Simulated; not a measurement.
System: ZrMnNi, space group Imma.

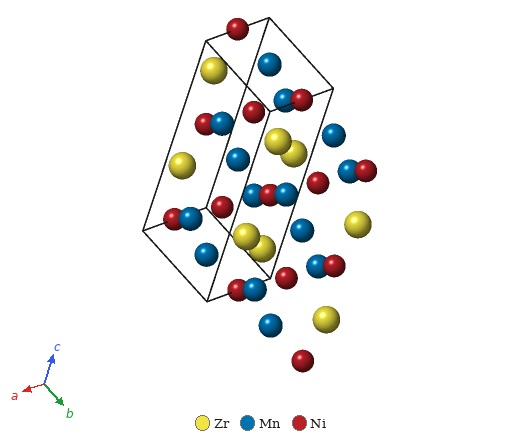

The structure (zirconium yellow, manganese blue, nickel red). 1×2×1 cells are drawn. Some periodic images of atoms are drawn too.

The structure is orthorhombic, space group Imma (No. 74). The conventional cell has a = 5.007 Å, b = 5.018 Å, c = 7.070 Å, α = 90.00°, β = 90.00°, γ = 90.00°. Nearest to Zr lie 6 Mn at 2.93 to 2.94 Å and 6 Ni at 2.94 Å and 4 Zr at 3.05 to 3.08 Å. Nearest to Mn lie 4 Ni at 2.50 Å and 2 Mn at 2.51 Å and 6 Zr at 2.93 to 2.94 Å. Ni has 4 Mn at 2.50 Å and 2 Ni at 2.50 Å and 6 Zr at 2.94 Å nearest. Farther neighbours are not listed.

```yaml
crystal:
  lattice:
    - [-2.50344, 2.50904, 3.53519]
    - [2.50344, -2.50904, 3.53519]
    - [5.00688, 5.01809, -7.07039]
  atoms:
    - { symbol: Zr, position: [0.12372, 0.87372, 0.12500] }
    - { symbol: Zr, position: [0.12372, 0.87372, 0.62500] }
    - { symbol: Zr, position: [0.87628, 0.12628, 0.37500] }
    - { symbol: Zr, position: [0.87628, 0.12628, 0.87500] }
    - { symbol: Mn, position: [0.00000, 0.50000, 0.25000] }
    - { symbol: Mn, position: [0.00000, 0.50000, 0.75000] }
    - { symbol: Mn, position: [0.50000, 0.50000, 0.00000] }
    - { symbol: Mn, position: [0.50000, 0.50000, 0.50000] }
    - { symbol: Ni, position: [0.50000, 0.00000, 0.00000] }
    - { symbol: Ni, position: [0.50000, 0.00000, 0.50000] }
    - { symbol: Ni, position: [0.50000, 0.50000, 0.25000] }
    - { symbol: Ni, position: [0.50000, 0.50000, 0.75000] }
```

Level of theory: PBEsol; plane-wave spin-polarised DFT, collinear, default PAW files, self-consistent single point. Run with cutoff 420 eV, 10×10×5 k-mesh, Fermi-Dirac occupations, smearing width 0.1 eV, initial order antiferro q=(0,0,1/2) +-+--+-+, supercell matrix ([1, 0, 0], [0, 1, 0], [0, 0, 2]), start orbitals atoms, PAW set soft 2, starting moments 0 0 0 0 3.5 -3.5 3.5 -3.5 -1 1 -1 1 μB. Functional: PBEsol. The cell is a computed entry of a database, at its computed volume; whether it is the phase that this substance takes at low temperature was not checked, so the results belong to this structure alone.

In doubt: warnings of the run leave room for a lower electronic state, so energies may not be the lowest and differences between runs may mislead.

Question: Give the site moment at this level of theory.

Opposed moments of equal size cancel, so the cell has no net moment. Of the site moment by atom, the largest in size is 2.01 μB, on Mn5.

Site moment by atom:

| atom | site moment (μB) |
| --- | --- |
| Zr1 | -0.06 |
| Zr2 | 0.06 |
| Zr3 | 0.00 |
| Zr4 | 0.00 |
| Mn5 | 2.01 |
| Mn6 | -2.01 |
| Mn7 | 2.01 |
| Mn8 | -2.01 |
| Ni9 | 0.12 |
| Ni10 | -0.12 |
| Ni11 | 0.12 |
| Ni12 | -0.12 |

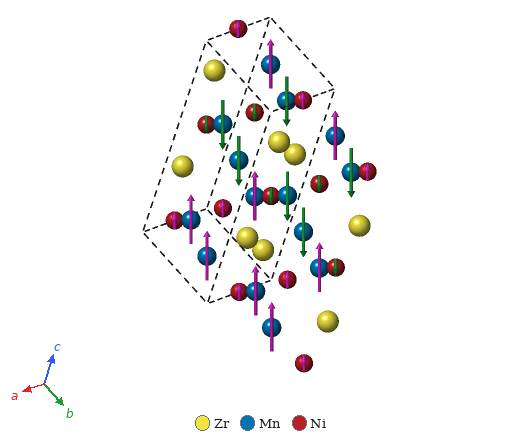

Site moment as arrows, the longest 2.01 μB. Up and down stand for the sign. Arrows give size and sign along the axis of quantisation, drawn up and down the page. Each arrow also spans its atom, so small moments look longer than they are. The two directions have two colours. 1×2×1 cells are drawn.

Cost of the run (SCF, PBEsol, spin-polarised, ZrMnNi, 12 atoms, k-mesh 10×10×5, cutoff 420 eV): 4.3 min of wall time on 4 threads of Arm Neoverse V1, shared host.

[Logs and program files are shortened in this print: banners, set-up blocks, solver, clock and traceback lines can be left out without a mark of their own.]

[Logs are printed without paths, hosts, clocks, repeated set-up lines and the standing remarks that a program may print on its own settings, such as how far it seeks lower states.]

[Hosts, paths, dates, database ids (printed as entryN), source tags and the programs' standing remarks are cut or masked in the printed files.]

[Where a cell is said to come from a database of computed structures, the database is the Materials Project.]
